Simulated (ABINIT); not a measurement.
# CsSnBr3 (Pm-3m): G0W0 in ABINIT against the exchange cutoff

How does the gap of CsSnBr3 (Pm-3m) converge in the exchange cutoff?

Calculated with ABINIT 10.8.3; PBE and many-body steps on it, plane waves.

### Step 1. Starting point

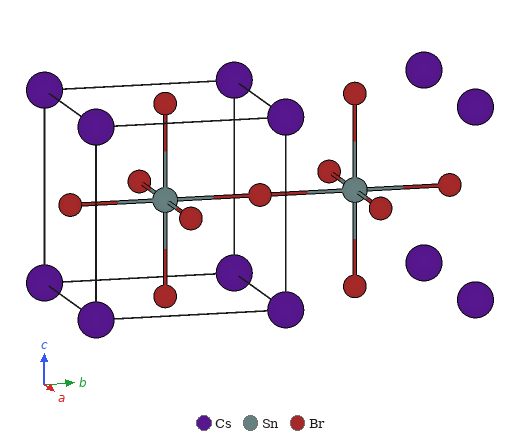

The starting structure, seen slightly off an axis (caesium purple, tin teal, bromine red). 1×2×1 cells are drawn. Some periodic images of atoms are drawn too.

The cell and positions are those that the Materials Project relaxed with its own functionals (PBE, PBE+U or r2SCAN), kept fixed. Spin-orbit coupling is left out unless a step names it.

### Step 2. Screening, 2×2×2 mesh, 172 bands, screening to 130.6 eV

This step: ABINIT 10.8.3; RPA screening on PBE, plane waves, norm-conserving pseudopotentials.

The RPA dielectric matrix is built and inverted for each q.

run.abi

```
acell 3*1.0 Angstrom
rprim 
  5.839005610000 0.000000000000 0.000000000000
  0.000000000000 5.839005610000 0.000000000000
  0.000000000000 0.000000000000 5.839005610000
ntypat 3
znucl 55 50 35
natom 5
typat 1 2 3 3 3
xred 
  0.000000000000 0.000000000000 0.000000000000
  0.500000000000 0.500000000000 0.500000000000
  0.500000000000 0.000000000000 0.500000000000
  0.500000000000 0.500000000000 0.000000000000
  0.000000000000 0.500000000000 0.500000000000
pp_dirpath "pseudos"
pseudos "Cs.upf, Sn.upf, Br.upf"
ecut 32
ngkpt 2 2 2
nshiftk 1
shiftk 0 0 0
kptopt 1
chksymbreak 0
istwfk *1
occopt 1
irdwfk 1
optdriver 3
nband 172
ecuteps 4.8
inclvkb 2
awtr 1
symchi 1
indata_prefix "in"
outdata_prefix "out"
tmpdata_prefix "tmp"
```

Run with:

```sh
$ OMP_NUM_THREADS=1 mpirun -n 8 abinit run.abi > log
```

The log of the run:

```text
.Version 10.8.3 of ABINIT. v10.8.2 released Aug 2026.

 Symmetries : space group Pm -3 m (#221); Bravais cP (primitive cubic)
[... echo of the input left out ...]
== DATASET  1 ==================================================================
-   mpi_nproc: 8, omp_nthreads: 1 (-1 if OMP is not activated)

--- !DatasetInfo
iteration_state: {dtset: 1, }
dimensions: {natom: 5, nkpt: 4, mband: 172, nsppol: 1, nspinor: 1, nspden: 1, mpw: 11656, }
cutoff_energies: {ecut:  32.0, pawecutdg:  -1.0, }
electrons: {nelect:   4.40000000E+01, charge:   0.00000000E+00, occopt:   1.00000000E+00, tsmear:   1.00000000E-02, }

 SCREENING: Calculation of the susceptibility and dielectric matrices

 Based on a program developped by R.W. Godby, V. Olevano, G. Onida, and L. Reining.
 Incorporated in ABINIT by V. Olevano, G.-M. Rignanese, and M. Torrent.
.Using double precision arithmetic ; gwpc =  8

[... cell and pseudopotentials left out ...]
--------------------------------------------------------------------------------

 ==== K-mesh for the wavefunctions ====
 Number of points in the irreducible wedge :     4
[... list of points left out ...]
 Together with 48 symmetry operations and time-reversal symmetry
 yields     8 points in the full Brillouin Zone.

 ==== Q-mesh for the screening function ====
 Number of points in the irreducible wedge :     4
[... list of points left out ...]
 Together with 48 symmetry operations and time-reversal symmetry
 yields     8 points in the full Brillouin Zone.

 setmesh: FFT mesh size selected  =    40x   40x   40
          total number of points  =        64000

 vcoul_init : cutoff-mode = AUXILIARY_FUNCTION
 q-points for optical limit:   1
     1)      0.000010    0.000020    0.000030

- screening: taking advantage of time-reversal symmetry
- Maximum band index for partially occupied states nbvw = 22
- Remaining bands to be divided among processors   nbcw = 150
- Number of bands treated by each node ~18

 Number of electrons calculated from density =   44.0000; Expected =   44.0000
 average of density, n =  0.032752
 r_s =    1.9389
 omega_plasma =   17.4572 [eV]

 calculating chi0 at frequencies [eV] :
  1    0.000000E+00    0.000000E+00
  2    0.000000E+00    1.745723E+01

--------------------------------------------------------------------------------
  q-point number  1        q = ( 0.000000, 0.000000, 0.000000) [r.l.u.]
--------------------------------------------------------------------------------
[... chi0 elements left out ...]
 For q-point:  0.000010 0.000020 0.000030
  dielectric constant = 108.3064
  dielectric constant without local fields = 137.1755

  Average fulfillment of the sum rule on Im[epsilon] for q-point    1 :     73.15  [%]
[... wings left out ...]
  q-point number  2        q = ( 0.500000, 0.000000, 0.000000) [r.l.u.]
--------------------------------------------------------------------------------
[... chi0 elements left out ...]
  Average fulfillment of the sum rule on Im[epsilon] for q-point    2 :     80.51  [%]

 [... 2 further q-points ...]
```

Run time: 53 s. Hardware: 8 MPI ranks of Intel Xeon Platinum 8488C (Sapphire Rapids), shared host; peak memory 3.3 GiB.

Numbers from this step:

- ε∞ with local fields, on this mesh, along the program's q direction: 108.3
- the same without local fields: 137.2
- plasma frequency: 17.46 eV
- plane waves in the screening matrix: 691

Local fields lower ε∞ by 21 %. The value itself is an artefact of the mesh, where one narrow direct gap carries too much weight.

### Step 3. 3.2 Ha

This step: G0W0 on PBE, plane waves, norm-conserving pseudopotentials.

run.abi: that of step 2 with these lines changed.

```diff
@@ -26,8 +26,17 @@
 irdwfk 1
-optdriver 3
+optdriver 4
 nband 172
+gwcalctyp 0
+ecutsigx 3.2
+symsigma 1
+nkptgw 2
+kptgw 
+  0.5000000000 0.5000000000 0.5000000000
+  0.0000000000 0.0000000000 0.0000000000
+bdgw 
+  19 25
+  20 25
 ecuteps 4.8
-inclvkb 2
-awtr 1
-symchi 1
+irdscr 1
+ppmodel 1
 indata_prefix "in"
```

The log of the run:

```text
.Version 10.8.3 of ABINIT. v10.8.2 released Aug 2026.

 Symmetries : space group Pm -3 m (#221); Bravais cP (primitive cubic)
[... echo of the input left out ...]
== DATASET  1 ==================================================================
-   mpi_nproc: 8, omp_nthreads: 1 (-1 if OMP is not activated)

--- !DatasetInfo
iteration_state: {dtset: 1, }
dimensions: {natom: 5, nkpt: 4, mband: 172, nsppol: 1, nspinor: 1, nspden: 1, mpw: 11656, }
cutoff_energies: {ecut:  32.0, pawecutdg:  -1.0, }
electrons: {nelect:   4.40000000E+01, charge:   0.00000000E+00, occopt:   1.00000000E+00, tsmear:   1.00000000E-02, }

 SIGMA: Calculation of the GW corrections

 Based on a program developped by R.W. Godby, V. Olevano, G. Onida, and L. Reining.
 Incorporated in ABINIT by V. Olevano, G.-M. Rignanese, and M. Torrent.
.Using double precision arithmetic ; gwpc =  8

[... cell and pseudopotentials left out ...]
--------------------------------------------------------------------------------

 ==== K-mesh for the wavefunctions ====
 Number of points in the irreducible wedge :     4
[... list of points left out ...]
 Together with 48 symmetry operations and time-reversal symmetry
 yields     8 points in the full Brillouin Zone.

 ==== Q-mesh for screening function ====
 Number of points in the irreducible wedge :     4
[... list of points left out ...]
 Together with 48 symmetry operations and time-reversal symmetry
 yields     8 points in the full Brillouin Zone.

 vcoul_init : cutoff-mode = AUXILIARY_FUNCTION
 q-points for optical limit:   1
     1)      0.000010    0.000020    0.000030
 setmesh: FFT mesh size selected  =    40x   40x   40
          total number of points  =        64000

 Number of electrons calculated from density =   44.0000; Expected =   44.0000
 average of density, n =  0.032752
 r_s =    1.9389
 omega_plasma =   17.4572 [eV]

 === KS Band Gaps ===
  >>>> For spin  1
   Minimum direct gap =   0.5043 [eV], located at k-point      :   0.5000  0.5000  0.5000
   Fundamental gap    =   0.5043 [eV], Top of valence bands at :   0.5000  0.5000  0.5000
                                       Bottom of conduction at :   0.5000  0.5000  0.5000
 SIGMA fundamental parameters:
 PLASMON POLE MODEL  1
 number of plane-waves for SigmaX                  365
 number of plane-waves for SigmaC and W            365
 number of plane-waves for wavefunctions         11633
 number of bands                                   172
 number of independent spin polarizations            1
 number of spinorial components                      1
 number of k-points in IBZ                           4
 number of q-points in IBZ                           4
 number of symmetry operations                      48
 number of k-points in BZ                            8
 number of q-points in BZ                            8
 number of frequencies for dSigma/dE                 9
 frequency step for dSigma/dE [eV]                0.25
 number of omega for Sigma on real axis              0
 max omega for Sigma on real axis  [eV]           0.00
 zcut for avoiding poles [eV]                     0.10

 EPSILON^-1 parameters (SCR file):
 dimension of the eps^-1 matrix on file            691
 dimension of the eps^-1 matrix used               365
 number of plane-waves for wavefunctions         11633
 number of bands                                   172
 number of q-points in IBZ                           4
 number of frequencies                               2
 number of real frequencies                          1
 number of imag frequencies                          1

 matrix elements of self-energy operator (all in [eV])

 Perturbative Calculation

--- !SelfEnergy_ee
iteration_state: {dtset: 1, }
kpoint     : [   0.500,    0.500,    0.500, ]
spin       : 1
KS_gap     :    0.504
QP_gap     :    0.605
Delta_QP_KS:    0.101
data: !SigmaeeData |
     Band     E0 <VxcDFT>   SigX SigC(E0)      Z dSigC/dE  Sig(E)    E-E0       E
       19   0.267 -12.879 -16.139   2.949   0.768  -0.301 -13.118  -0.239   0.028
       20   0.267 -12.879 -16.139   2.949   0.768  -0.301 -13.118  -0.239   0.028
       21   0.267 -12.879 -16.139   2.949   0.768  -0.301 -13.118  -0.239   0.028
       22   2.753 -13.763 -14.764   1.484   0.781  -0.281 -13.386   0.377   3.130
       23   3.258  -9.757  -6.116  -3.038   0.793  -0.262  -9.279   0.478   3.735
       24   3.258  -9.757  -6.116  -3.038   0.793  -0.262  -9.279   0.478   3.735
[...]
--- !SelfEnergy_ee
iteration_state: {dtset: 1, }
kpoint     : [   0.000,    0.000,    0.000, ]
spin       : 1
KS_gap     :    5.112
QP_gap     :    5.530
Delta_QP_KS:    0.418
data: !SigmaeeData |
     Band     E0 <VxcDFT>   SigX SigC(E0)      Z dSigC/dE  Sig(E)    E-E0       E
[...]
23   5.013  -6.093  -2.492  -3.407   0.826  -0.210  -5.932   0.160   5.173
       24   6.058  -6.382  -2.696  -3.322   0.826  -0.210  -6.082   0.301   6.358
       25   6.058  -6.382  -2.696  -3.322   0.826  -0.210  -6.082   0.301   6.358

== END DATASET(S) ==============================================================
================================================================================

 -outvars: echo values of variables after computation  --------
           etotal      0.0000000000E+00
            nband         172
             nkpt           4
          spgroup         221
 [... the other variables as echoed above ...]

 Calculation completed.
```

It took 15 s on 8 MPI ranks; peak memory 2.3 GiB; 2 min of CPU time.

Numbers from this step:

| Item | Value |
| --- | --- |
| G0W0 gap on the points computed | 0.605 eV |
| starting gap on the mesh | 0.5042 eV |
| k of the valence top | 0.5, 0.5, 0.5 |
| k of the conduction bottom | 0.5, 0.5, 0.5 |
| Z at the valence top | 0.781 |
| Z at the conduction bottom | 0.793 |
| least direct G0W0 gap on the computed points | 0.605 eV |

### Step 4. 6.4 Ha

run.abi: that of step 3 with these lines changed.

```diff
@@ -29,3 +29,3 @@
 gwcalctyp 0
-ecutsigx 3.2
+ecutsigx 6.4
 symsigma 1
```

The log of the run:

```text
.Version 10.8.3 of ABINIT. v10.8.2 released Aug 2026.

 Symmetries : space group Pm -3 m (#221); Bravais cP (primitive cubic)
[... echo of the input left out ...]
== DATASET  1 ==================================================================
-   mpi_nproc: 8, omp_nthreads: 1 (-1 if OMP is not activated)

--- !DatasetInfo
iteration_state: {dtset: 1, }
dimensions: {natom: 5, nkpt: 4, mband: 172, nsppol: 1, nspinor: 1, nspden: 1, mpw: 11656, }
cutoff_energies: {ecut:  32.0, pawecutdg:  -1.0, }
electrons: {nelect:   4.40000000E+01, charge:   0.00000000E+00, occopt:   1.00000000E+00, tsmear:   1.00000000E-02, }

 SIGMA: Calculation of the GW corrections

 Based on a program developped by R.W. Godby, V. Olevano, G. Onida, and L. Reining.
 Incorporated in ABINIT by V. Olevano, G.-M. Rignanese, and M. Torrent.
.Using double precision arithmetic ; gwpc =  8

[... cell and pseudopotentials left out ...]
--------------------------------------------------------------------------------

 ==== K-mesh for the wavefunctions ====
 Number of points in the irreducible wedge :     4
[... list of points left out ...]
 Together with 48 symmetry operations and time-reversal symmetry
 yields     8 points in the full Brillouin Zone.

 ==== Q-mesh for screening function ====
 Number of points in the irreducible wedge :     4
[... list of points left out ...]
 Together with 48 symmetry operations and time-reversal symmetry
 yields     8 points in the full Brillouin Zone.

 vcoul_init : cutoff-mode = AUXILIARY_FUNCTION
 q-points for optical limit:   1
     1)      0.000010    0.000020    0.000030
 setmesh: FFT mesh size selected  =    45x   45x   45
          total number of points  =        91125

 Number of electrons calculated from density =   44.0000; Expected =   44.0000
[...]
number of omega for Sigma on real axis              0
 max omega for Sigma on real axis  [eV]           0.00
 zcut for avoiding poles [eV]                     0.10

 EPSILON^-1 parameters (SCR file):
 dimension of the eps^-1 matrix on file            691
 dimension of the eps^-1 matrix used               691
 number of plane-waves for wavefunctions         11633
 number of bands                                   172
 number of q-points in IBZ                           4
 number of frequencies                               2
 number of real frequencies                          1
 number of imag frequencies                          1

 matrix elements of self-energy operator (all in [eV])

 Perturbative Calculation

--- !SelfEnergy_ee
iteration_state: {dtset: 1, }
kpoint     : [   0.500,    0.500,    0.500, ]
spin       : 1
KS_gap     :    0.504
QP_gap     :    0.953
Delta_QP_KS:    0.449
data: !SigmaeeData |
     Band     E0 <VxcDFT>   SigX SigC(E0)      Z dSigC/dE  Sig(E)    E-E0       E
       19   0.267 -12.879 -16.378   2.939   0.766  -0.305 -13.308  -0.429  -0.162
       20   0.267 -12.879 -16.378   2.939   0.766  -0.305 -13.308  -0.429  -0.162
       21   0.267 -12.879 -16.378   2.939   0.766  -0.305 -13.308  -0.429  -0.162
[...]
--- !SelfEnergy_ee
iteration_state: {dtset: 1, }
kpoint     : [   0.000,    0.000,    0.000, ]
spin       : 1
KS_gap     :    5.112
QP_gap     :    5.668
Delta_QP_KS:    0.556
data: !SigmaeeData |
     Band     E0 <VxcDFT>   SigX SigC(E0)      Z dSigC/dE  Sig(E)    E-E0       E
[...]
24   6.058  -6.382  -2.745  -3.321   0.826  -0.211  -6.121   0.261   6.319
       25   6.058  -6.382  -2.745  -3.321   0.826  -0.211  -6.121   0.261   6.319

== END DATASET(S) ==============================================================
================================================================================

 -outvars: echo values of variables after computation  --------
           etotal      0.0000000000E+00
            nband         172
             nkpt           4
          spgroup         221
 [... the other variables as echoed above ...]

 Calculation completed.
```

Elapsed: 36 s, on 8 MPI ranks; peak memory 3 GiB; 4.8 min of CPU time.

Numbers from this step:

```
G0W0 gap on the points computed              : 0.9530 eV
starting gap on the mesh                     : 0.5042 eV
k of the valence top                         : 0.5, 0.5, 0.5
k of the conduction bottom                   : 0.5, 0.5, 0.5
Z at the valence top                         : 0.779
Z at the conduction bottom                   : 0.792
least direct G0W0 gap on the computed points : 0.9530 eV
```

### Step 5. 12.8 Ha

The self-energy is evaluated for the states that the input lists, and the levels follow from it, in one-shot runs by the linearised quasiparticle equation.

run.abi: that of step 4 with these lines changed.

```diff
@@ -29,3 +29,3 @@
 gwcalctyp 0
-ecutsigx 6.4
+ecutsigx 12.8
 symsigma 1
```

The log of the run:

```text
.Version 10.8.3 of ABINIT. v10.8.2 released Aug 2026.

 Symmetries : space group Pm -3 m (#221); Bravais cP (primitive cubic)
[... echo of the input left out ...]
== DATASET  1 ==================================================================
-   mpi_nproc: 8, omp_nthreads: 1 (-1 if OMP is not activated)

--- !DatasetInfo
iteration_state: {dtset: 1, }
dimensions: {natom: 5, nkpt: 4, mband: 172, nsppol: 1, nspinor: 1, nspden: 1, mpw: 11656, }
cutoff_energies: {ecut:  32.0, pawecutdg:  -1.0, }
[...]
Band     E0 <VxcDFT>   SigX SigC(E0)      Z dSigC/dE  Sig(E)    E-E0       E
[...]
24   6.058  -6.382  -2.748  -3.321   0.826  -0.211  -6.124   0.259   6.317
       25   6.058  -6.382  -2.748  -3.321   0.826  -0.211  -6.124   0.259   6.317

== END DATASET(S) ==============================================================
================================================================================

 -outvars: echo values of variables after computation  --------
           etotal      0.0000000000E+00
            nband         172
             nkpt           4
          spgroup         221
 [... the other variables as echoed above ...]

 Calculation completed.
```

Wall time 36 s (8 MPI ranks); peak memory 3 GiB.

Numbers from this step:

```yaml
g0w0_gap_on_the_points_computed: 0.9670 eV
starting_gap_on_the_mesh: 0.5042 eV
k_of_the_valence_top: 0.5, 0.5, 0.5
k_of_the_conduction_bottom: 0.5, 0.5, 0.5
least_direct_g0w0_gap_on_the_computed_points: 0.9670 eV
```

The gap on the mesh goes from 0.50 eV to 0.97 eV, a correction of +0.46 eV.

(Part 1 of 2 ends here.)

[Paths, hosts, dates, memory and timing lines, banners, echoed tables and standing remarks are left out of the program output.]

[Logs are printed without paths, hosts, clocks, repeated set-up lines and the standing remarks that a program may print on its own settings, such as how far it seeks lower states.]

[Runs of the session that timed out or met a known fault of the program may be left out.]

[Hosts, paths, dates, database ids (printed as entryN), source tags and the programs' standing remarks are cut or masked in the printed files.]

[G0W0 gaps are taken among the corrected bands and points alone; a level outside them can change the order at an edge.]

[Where the unnamed code stands beside ABINIT at settings called matched, ABINIT's density can come from a denser mesh and the files from another edition; pairs whose starting gaps differed by over 0.03 eV were left out, so agreement reads better than it is.]
